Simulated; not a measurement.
# Which axis? Three views of LiTiO₂

LiTiO₂ (space group I4₁/amd, No. 141), with a = 4.026 Å and c = 8.365 Å. This is the relaxed structure, by PBEsol.

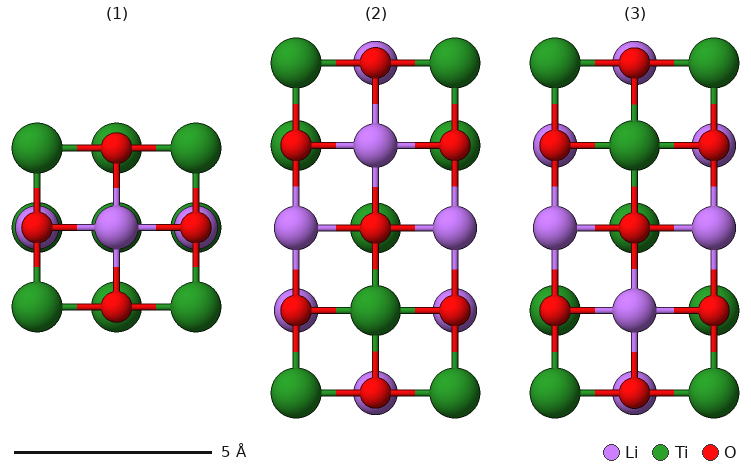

## Exercises

1. Which panel looks down c?

## Answers

1. Panel (1). Down c the outline of a tetragonal cell is a square, 4.03 Å on a side. The other two show rectangles of 4.03 by 8.37 Å.

Atoms that lie behind one another merge in such a view: the 45 balls drawn show at 15 places down a, 15 places down b and 9 places down c.

Whether LiTiO₂ takes this structure at room conditions isn't tested here.

Measured cost: 2.9 min on 1 thread of Arm Neoverse V2, shared host (cell relaxation, PBEsol, LiTiO2, 8 atoms, k-mesh 13×13×13, cutoff 420 eV).
